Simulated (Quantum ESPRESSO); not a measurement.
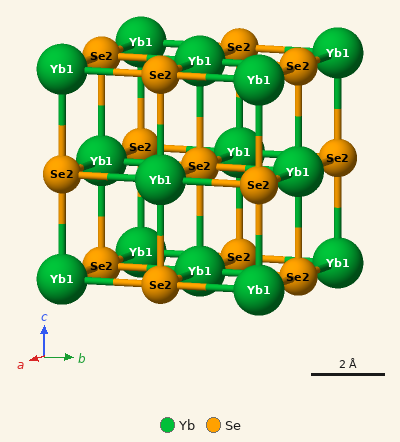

Fig. 1: The structure (ball-and-stick view of the cell 4 times as large as that of the calculation, set on its symmetry axes, seen slightly off an axis; atoms are numbered from 1 in the order of the input). An atom can appear more than once, as a periodic image. Near neighbours in the periodic cell (some may lie outside the picture): Yb has 6 Se at 2.93 Å; Se has 6 Yb at 2.93 Å.

# Run report: YbSe, band-structure run (part 1 of 2)

YbSe (2 atoms in the cell), computed with Kohn-Sham DFT of a periodic cell, PBEsol, SSSP 1.3 efficiency PBE, spin-polarised (Quantum ESPRESSO 7.5).

The structure derives from an entry of the Crystallography Open Database.

**Input**
```
&CONTROL
  calculation = 'scf'
  prefix = 'pwscf'
  outdir = './tmp'
  pseudo_dir = './pseudo'
  tprnfor = .true.
  tstress = .true.
  disk_io = 'low'
/
&SYSTEM
  ibrav = 0
  nat = 2
  ntyp = 2
  ecutwfc = 55
  ecutrho = 440
  nbnd = 25
  input_dft = 'pbesol'
  occupations = 'smearing'
  smearing = 'fd'
  degauss = 0.00367493
  nspin = 2
  starting_magnetization(1) = 0.0417
  starting_magnetization(2) = 0
/
&ELECTRONS
  conv_thr = 4d-10
  electron_maxstep = 120
  mixing_beta = 0.3
/
ATOMIC_SPECIES
Yb   173.0540 Yb.paw.z_24.atompaw.wentzcovitch.v1.2.upf
Se    78.9710 Se_pbe_v1.uspp.F.UPF
CELL_PARAMETERS angstrom
   0.0000000000    2.9335000000    2.9335000000
   2.9335000000    0.0000000000    2.9335000000
   2.9335000000    2.9335000000    0.0000000000
ATOMIC_POSITIONS crystal
Yb     0.0000000000    0.0000000000    0.0000000000
Se     0.5000000000    0.5000000000    0.5000000000
K_POINTS automatic
8 8 8 0 0 0
```

**File bands.in**
```
&CONTROL
  calculation = 'bands'
  prefix = 'pwscf'
  outdir = './tmp'
  pseudo_dir = './pseudo'
  disk_io = 'low'
  verbosity = 'high'
/
&SYSTEM
  ibrav = 0
  nat = 2
  ntyp = 2
  ecutwfc = 55
  ecutrho = 440
  nbnd = 25
  input_dft = 'pbesol'
  occupations = 'smearing'
  smearing = 'fd'
  degauss = 0.00367493
  nspin = 2
  starting_magnetization(1) = 0.0417
  starting_magnetization(2) = 0
/
&ELECTRONS
  conv_thr = 1d-08
  electron_maxstep = 120
  mixing_beta = 0.3
  diago_full_acc = .true.
  startingwfc = 'random'
/
ATOMIC_SPECIES
Yb   173.0540 Yb.paw.z_24.atompaw.wentzcovitch.v1.2.upf
Se    78.9710 Se_pbe_v1.uspp.F.UPF
CELL_PARAMETERS angstrom
   0.0000000000    2.9335000000    2.9335000000
   2.9335000000    0.0000000000    2.9335000000
   2.9335000000    2.9335000000    0.0000000000
ATOMIC_POSITIONS crystal
Yb     0.0000000000    0.0000000000    0.0000000000
Se     0.5000000000    0.5000000000    0.5000000000
K_POINTS crystal
60
 0.0000000000  0.0000000000  0.0000000000 1
 0.0625000000  0.0000000000  0.0625000000 1
 0.1250000000  0.0000000000  0.1250000000 1
 0.1875000000  0.0000000000  0.1875000000 1
 0.2500000000  0.0000000000  0.2500000000 1
 0.3125000000  0.0000000000  0.3125000000 1
 0.3750000000  0.0000000000  0.3750000000 1
 0.4375000000  0.0000000000  0.4375000000 1
 0.5000000000  0.0000000000  0.5000000000 1
 0.5000000000  0.0625000000  0.5625000000 1
 0.5000000000  0.1250000000  0.6250000000 1
 0.5000000000  0.1875000000  0.6875000000 1
 0.5000000000  0.2500000000  0.7500000000 1
 0.4375000000  0.3125000000  0.7500000000 1
 0.3750000000  0.3750000000  0.7500000000 1
 0.3375000000  0.3375000000  0.6750000000 1
 0.3000000000  0.3000000000  0.6000000000 1
 0.2625000000  0.2625000000  0.5250000000 1
 0.2250000000  0.2250000000  0.4500000000 1
 0.1875000000  0.1875000000  0.3750000000 1
 0.1500000000  0.1500000000  0.3000000000 1
 0.1125000000  0.1125000000  0.2250000000 1
 0.0750000000  0.0750000000  0.1500000000 1
 0.0375000000  0.0375000000  0.0750000000 1
 0.0000000000  0.0000000000  0.0000000000 1
 0.0625000000  0.0625000000  0.0625000000 1
 0.1250000000  0.1250000000  0.1250000000 1
 0.1875000000  0.1875000000  0.1875000000 1
 0.2500000000  0.2500000000  0.2500000000 1
 0.3125000000  0.3125000000  0.3125000000 1
 0.3750000000  0.3750000000  0.3750000000 1
 0.4375000000  0.4375000000  0.4375000000 1
 0.5000000000  0.5000000000  0.5000000000 1
 0.5250000000  0.4500000000  0.5250000000 1
 0.5500000000  0.4000000000  0.5500000000 1
 0.5750000000  0.3500000000  0.5750000000 1
 0.6000000000  0.3000000000  0.6000000000 1
 0.6250000000  0.2500000000  0.6250000000 1
 0.5833333333  0.2500000000  0.6666666667 1
 0.5416666667  0.2500000000  0.7083333333 1
 0.5000000000  0.2500000000  0.7500000000 1
 0.5000000000  0.2857142857  0.7142857143 1
 0.5000000000  0.3214285714  0.6785714286 1
 0.5000000000  0.3571428571  0.6428571429 1
 0.5000000000  0.3928571429  0.6071428571 1
 0.5000000000  0.4285714286  0.5714285714 1
 0.5000000000  0.4642857143  0.5357142857 1
 0.5000000000  0.5000000000  0.5000000000 1
 0.4821428571  0.4821428571  0.5357142857 1
 0.4642857143  0.4642857143  0.5714285714 1
 0.4464285714  0.4464285714  0.6071428571 1
 0.4285714286  0.4285714286  0.6428571429 1
 0.4107142857  0.4107142857  0.6785714286 1
 0.3928571429  0.3928571429  0.7142857143 1
 0.3750000000  0.3750000000  0.7500000000 1
 0.6250000000  0.2500000000  0.6250000000 1
 0.5937500000  0.1875000000  0.5937500000 1
 0.5625000000  0.1250000000  0.5625000000 1
 0.5312500000  0.0625000000  0.5312500000 1
 0.5000000000  0.0000000000  0.5000000000 1
```

Machine: 2 threads of Arm Neoverse V1, 24 GiB of memory available, shared host.

Run as:
```bash
OMP_NUM_THREADS=1 mpirun -n 2 pw.x -nk 2 -in pw.in > pw.out
OMP_NUM_THREADS=1 mpirun -n 2 pw.x -nk 2 -in bands.in > bands.out
```

**What the program printed**
```
This program is part of the open-source Quantum ESPRESSO suite
     for quantum simulation of materials; please cite
         "P. Giannozzi et al., J. Phys.:Condens. Matter 21 395502 (2009);
         "P. Giannozzi et al., J. Phys.:Condens. Matter 29 465901 (2017);
         "P. Giannozzi et al., J. Chem. Phys. 152 154105 (2020);
          URL
     in publications or presentations arising from this work. More details at

     file Yb.paw.z_24.atompaw.wentzcovitch.v1.2.upf: wavefunction(s)  6S 0P 5D 0D 4F 0F renormalized

     IMPORTANT: XC functional enforced from input :
     Exchange-correlation= PBESOL
                           (   1   4  10   8   0   0   0)
     Any further DFT definition will be discarded
     Please, verify this is what you really want

     Message from routine setup:
     using ibrav=0 with symmetry is DISCOURAGED, use correct ibrav instead

     K-points division:     npool     =       2
     Subspace diagonalization in iterative solution of the eigenvalue problem:
     a serial algorithm will be used

     G-vector sticks info
     --------------------
     sticks:   dense  smooth     PW     G-vecs:    dense   smooth      PW
     Sum        1879     931    283                53089    18883    3119

     Using Slab Decomposition

     bravais-lattice index     =            0
     lattice parameter (alat)  =       7.8397  a.u.
     unit-cell volume          =     340.7100 (a.u.)^3
     number of atoms/cell      =            2
     number of atomic types    =            2
     number of electrons       =        30.00
     number of Kohn-Sham states=           25
     kinetic-energy cutoff     =      55.0000  Ry
     charge density cutoff     =     440.0000  Ry
     scf convergence threshold =      4.0E-10
     mixing beta               =       0.3000
     number of iterations used =            8  plain     mixing
     Exchange-correlation= PBESOL
                           (   1   4  10   8   0   0   0)

     celldm(1)=   7.839709  celldm(2)=   0.000000  celldm(3)=   0.000000
     celldm(4)=   0.000000  celldm(5)=   0.000000  celldm(6)=   0.000000

     crystal axes: (cart. coord. in units of alat)
               a(1) = (   0.000000   0.707107   0.707107 )
               a(2) = (   0.707107   0.000000   0.707107 )
               a(3) = (   0.707107   0.707107   0.000000 )

     reciprocal axes: (cart. coord. in units 2 pi/alat)
               b(1) = ( -0.707107  0.707107  0.707107 )
               b(2) = (  0.707107 -0.707107  0.707107 )
               b(3) = (  0.707107  0.707107 -0.707107 )

     PseudoPot. # 1 for Yb read from file:
     Yb.paw.z_24.atompaw.wentzcovitch.v1.2.upf
     Pseudo is Projector augmented-wave + core cor, Zval = 24.0
     Generated using ATOMPAW code
     Shape of augmentation charge: BESSEL
     Using radial grid of 1117 points,  8 beta functions with:
                l(1) =   0
                l(2) =   0
                l(3) =   1
                l(4) =   1
                l(5) =   2
                l(6) =   2
                l(7) =   3
                l(8) =   3
     Q(r) pseudized with 0 coefficients

     PseudoPot. # 2 for Se read from file:
     Se_pbe_v1.uspp.F.UPF
     Pseudo is Ultrasoft + core correction, Zval =  6.0
     Generated by new atomic code, or converted to UPF format
     Using radial grid of  877 points,  6 beta functions with:
                l(1) =   0
                l(2) =   0
                l(3) =   1
                l(4) =   1
                l(5) =   2
                l(6) =   2
     Q(r) pseudized with  8 coefficients,  rinner =    1.300   1.300   1.300
                                                       1.300   1.300

     atomic species   valence    mass     pseudopotential
     Yb               24.00   173.05400     Yb( 1.00)
     Se                6.00    78.97100     Se( 1.00)

     Starting magnetic structure
     atomic species   magnetization
     Yb              0.042
     Se              0.000

     48 Sym. Ops., with inversion, found

   Cartesian axes

     site n.     atom                  positions (alat units)
         1        Yb     tau(   1) = (   0.0000000   0.0000000   0.0000000  )
         2        Se     tau(   2) = (   0.7071068   0.7071068   0.7071068  )

     number of k points=    29  Fermi-Dirac smearing, width (Ry)=  0.0037
                       cart. coord. in units 2pi/alat
        k(    1) = (   0.0000000   0.0000000   0.0000000), wk =   0.0019531
        k(    2) = (   0.0883883   0.0883883  -0.0883883), wk =   0.0156250
        k(    3) = (   0.1767767   0.1767767  -0.1767767), wk =   0.0156250
        k(    4) = (   0.2651650   0.2651650  -0.2651650), wk =   0.0156250
        k(    5) = (  -0.3535534  -0.3535534   0.3535534), wk =   0.0078125
        k(    6) = (   0.1767767   0.0000000   0.0000000), wk =   0.0117188
        k(    7) = (   0.2651650   0.0883883  -0.0883883), wk =   0.0468750
        k(    8) = (   0.3535534   0.1767767  -0.1767767), wk =   0.0468750
        k(    9) = (  -0.2651650  -0.4419417   0.4419417), wk =   0.0468750
        k(   10) = (  -0.1767767  -0.3535534   0.3535534), wk =   0.0468750
        k(   11) = (  -0.0883883  -0.2651650   0.2651650), wk =   0.0468750
        k(   12) = (   0.0000000  -0.1767767   0.1767767), wk =   0.0234375
        k(   13) = (   0.3535534   0.0000000   0.0000000), wk =   0.0117188
        k(   14) = (   0.4419417   0.0883883  -0.0883883), wk =   0.0468750
        k(   15) = (  -0.1767767  -0.5303301   0.5303301), wk =   0.0468750
        k(   16) = (  -0.0883883  -0.4419417   0.4419417), wk =   0.0468750
        k(   17) = (   0.0000000  -0.3535534   0.3535534), wk =   0.0234375
        k(   18) = (   0.5303301  -0.0000000   0.0000000), wk =   0.0117188
        k(   19) = (  -0.0883883  -0.6187184   0.6187184), wk =   0.0468750
        k(   20) = (   0.0000000  -0.5303301   0.5303301), wk =   0.0234375
        k(   21) = (  -0.7071068   0.0000000   0.0000000), wk =   0.0058594
        k(   22) = (   0.3535534   0.1767767   0.0000000), wk =   0.0468750
        k(   23) = (  -0.2651650  -0.4419417   0.6187184), wk =   0.0937500
        k(   24) = (  -0.1767767  -0.3535534   0.5303301), wk =   0.0468750
        k(   25) = (  -0.1767767  -0.5303301   0.7071068), wk =   0.0468750
        k(   26) = (  -0.0883883  -0.4419417   0.6187184), wk =   0.0937500
        k(   27) = (   0.0000000  -0.3535534   0.5303301), wk =   0.0468750
        k(   28) = (  -0.7071068   0.1767767  -0.0000000), wk =   0.0234375
        k(   29) = (  -0.7071068   0.3535534   0.0000000), wk =   0.0117188

     Dense  grid:    53089 G-vectors     FFT dimensions: (  54,  54,  54)

     Smooth grid:    18883 G-vectors     FFT dimensions: (  40,  40,  40)

     Generating pointlists ...
     new r_m :   0.2917 (alat units)  2.2867 (a.u.) for type    1
     new r_m :   0.2917 (alat units)  2.2867 (a.u.) for type    2

     Initial potential from superposition of free atoms

     starting charge      29.9959, renormalised to      30.0000
     Starting wfcs are   36 randomized atomic wfcs
     Checking if some PAW data can be deallocated...

     Self-consistent Calculation

     iteration #  1     ecut=    55.00 Ry     beta= 0.30
     Davidson diagonalization with overlap
     ethr =  1.00E-02,  avg # of iterations =  7.2

     total energy              =   -1045.85921774 Ry
     estimated scf accuracy    <       0.34945744 Ry

     total magnetization       =     0.00 Bohr mag/cell
     absolute magnetization    =     0.04 Bohr mag/cell

     iteration #  2     ecut=    55.00 Ry     beta= 0.30
     Davidson diagonalization with overlap
     ethr =  1.16E-03,  avg # of iterations =  2.3

     total energy              =   -1045.77836491 Ry
     estimated scf accuracy    <       0.79736212 Ry

     total magnetization       =     0.80 Bohr mag/cell
     absolute magnetization    =     0.85 Bohr mag/cell

     iteration #  3     ecut=    55.00 Ry     beta= 0.30
     Davidson diagonalization with overlap
     ethr =  1.16E-03,  avg # of iterations =  2.0

     total energy              =   -1046.00227588 Ry
     estimated scf accuracy    <       0.12620762 Ry

     total magnetization       =     0.00 Bohr mag/cell
     absolute magnetization    =     0.04 Bohr mag/cell

     iteration #  4     ecut=    55.00 Ry     beta= 0.30
     Davidson diagonalization with overlap
     ethr =  4.21E-04,  avg # of iterations =  1.1

     total energy              =   -1046.00419603 Ry
     estimated scf accuracy    <       0.01969441 Ry

     total magnetization       =     0.04 Bohr mag/cell
     absolute magnetization    =     0.08 Bohr mag/cell

     iteration #  5     ecut=    55.00 Ry     beta= 0.30
     Davidson diagonalization with overlap
     ethr =  6.56E-05,  avg # of iterations =  4.0

     total energy              =   -1046.01299838 Ry
     estimated scf accuracy    <       0.03818585 Ry

     total magnetization       =     0.09 Bohr mag/cell
     absolute magnetization    =     0.11 Bohr mag/cell

     iteration #  6     ecut=    55.00 Ry     beta= 0.30
     Davidson diagonalization with overlap
     ethr =  6.56E-05,  avg # of iterations =  1.0

     total energy              =   -1046.00653128 Ry
     estimated scf accuracy    <       0.01667461 Ry

     total magnetization       =     0.05 Bohr mag/cell
     absolute magnetization    =     0.08 Bohr mag/cell

     iteration #  7     ecut=    55.00 Ry     beta= 0.30
     Davidson diagonalization with overlap
     ethr =  5.56E-05,  avg # of iterations =  2.0

     total energy              =   -1046.01051124 Ry
     estimated scf accuracy    <       0.00383420 Ry

     total magnetization       =     0.00 Bohr mag/cell
     absolute magnetization    =     0.01 Bohr mag/cell

     iteration #  8     ecut=    55.00 Ry     beta= 0.30
     Davidson diagonalization with overlap
     ethr =  1.28E-05,  avg # of iterations =  2.2

     total energy              =   -1046.01160012 Ry
     estimated scf accuracy    <       0.00029524 Ry

     total magnetization       =     0.02 Bohr mag/cell
     absolute magnetization    =     0.03 Bohr mag/cell

     iteration #  9     ecut=    55.00 Ry     beta= 0.30
     Davidson diagonalization with overlap
     c_bands:  1 eigenvalues not converged
     ethr =  9.84E-07,  avg # of iterations =  4.6

     total energy              =   -1046.01156584 Ry
     estimated scf accuracy    <       0.00027937 Ry

     total magnetization       =     0.01 Bohr mag/cell
     absolute magnetization    =     0.02 Bohr mag/cell

     iteration # 10     ecut=    55.00 Ry     beta= 0.30
     Davidson diagonalization with overlap
     ethr =  9.31E-07,  avg # of iterations =  1.7

     total energy              =   -1046.01158241 Ry
     estimated scf accuracy    <       0.00004144 Ry

     total magnetization       =     0.01 Bohr mag/cell
     absolute magnetization    =     0.01 Bohr mag/cell

     iteration # 11     ecut=    55.00 Ry     beta= 0.30
     Davidson diagonalization with overlap
     ethr =  1.38E-07,  avg # of iterations =  2.6

     total energy              =   -1046.01158313 Ry
     estimated scf accuracy    <       0.00001447 Ry

     total magnetization       =     0.00 Bohr mag/cell
     absolute magnetization    =     0.00 Bohr mag/cell

     iteration # 12     ecut=    55.00 Ry     beta= 0.30
     Davidson diagonalization with overlap
     ethr =  4.82E-08,  avg # of iterations =  3.1

     total energy              =   -1046.01158667 Ry
     estimated scf accuracy    <       0.00000019 Ry

     total magnetization       =    -0.00 Bohr mag/cell
     absolute magnetization    =     0.00 Bohr mag/cell

     iteration # 13     ecut=    55.00 Ry     beta= 0.30
     Davidson diagonalization with overlap
     ethr =  6.23E-10,  avg # of iterations =  6.3

     total energy              =   -1046.01158704 Ry
     estimated scf accuracy    <       0.00000004 Ry

     total magnetization       =    -0.00 Bohr mag/cell
     absolute magnetization    =     0.00 Bohr mag/cell

     iteration # 14     ecut=    55.00 Ry     beta= 0.30
     Davidson diagonalization with overlap
     ethr =  1.38E-10,  avg # of iterations =  3.4

     total energy              =   -1046.01158710 Ry
     estimated scf accuracy    <       0.00000001 Ry

     total magnetization       =     0.00 Bohr mag/cell
     absolute magnetization    =     0.00 Bohr mag/cell

     iteration # 15     ecut=    55.00 Ry     beta= 0.30
     Davidson diagonalization with overlap
     ethr =  3.44E-11,  avg # of iterations =  2.3

     total energy              =   -1046.01158710 Ry
     estimated scf accuracy    <          8.0E-09 Ry

     total magnetization       =    -0.00 Bohr mag/cell
     absolute magnetization    =     0.00 Bohr mag/cell

     iteration # 16     ecut=    55.00 Ry     beta= 0.30
     Davidson diagonalization with overlap
     ethr =  2.66E-11,  avg # of iterations =  1.1

     total energy              =   -1046.01158710 Ry
     estimated scf accuracy    <          3.4E-09 Ry

     total magnetization       =    -0.00 Bohr mag/cell
     absolute magnetization    =     0.00 Bohr mag/cell

     iteration # 17     ecut=    55.00 Ry     beta= 0.30
     Davidson diagonalization with overlap
     ethr =  1.14E-11,  avg # of iterations =  2.4

     Magnetic moment per site  (integrated on atomic sphere of radius R)
     atom   1 (R=0.292)  charge= 21.8653  magn=  0.0000
     atom   2 (R=0.292)  charge=  4.9156  magn=  0.0000

     End of self-consistent calculation

 ------ SPIN UP ------------

          k = 0.0000 0.0000 0.0000 (  2397 PWs)   bands (ev):

   -40.1624 -12.4541 -12.4541 -12.4541  -2.4850   9.3543   9.3543   9.3543
    11.4639  11.5615  11.5615  11.5615  11.8290  11.8290  11.8290  12.3458
    13.2621  13.2621  13.2621  14.1951  14.1951  19.1327  25.3451  25.3451
    25.3452

          k = 0.0884 0.0884-0.0884 (  2337 PWs)   bands (ev):

   -40.1619 -12.4785 -12.4559 -12.4559  -2.3644   8.5246   9.1159   9.1159
    11.4597  11.5437  11.5437  11.5619  11.6510  11.7110  11.7110  12.9469
    13.5651  13.5651  13.8251  14.7848  14.7848  19.7906  22.8785  23.8164
    23.8164

          k = 0.1768 0.1768-0.1768 (  2352 PWs)   bands (ev):

   -40.1606 -12.5364 -12.4602 -12.4602  -2.0567   7.1936   8.6345   8.6345
    11.4438  11.5101  11.5101  11.5630  11.5696  11.5876  11.5876  13.2694
    14.3035  14.3035  15.4726  16.1676  16.1676  20.1018  21.8233  21.8233
    22.0327

          k = 0.2652 0.2652-0.2652 (  2358 PWs)   bands (ev):

   -40.1594 -12.5929 -12.4645 -12.4645  -1.7187   6.1789   8.2418   8.2418
    11.4274  11.4845  11.4845  11.5350  11.5350  11.5537  11.5641  13.8051
    15.3323  15.3323  16.2518  17.6786  17.6786  19.4069  20.0000  20.0000
    24.0152

          k =-0.3536-0.3536 0.3536 (  2362 PWs)   bands (ev):
```

Timing: the PBEsol band structure behind this (2 atoms in its input) needed 4.9 min on 2 MPI ranks of Arm Neoverse V1. The machine was shared with other jobs.
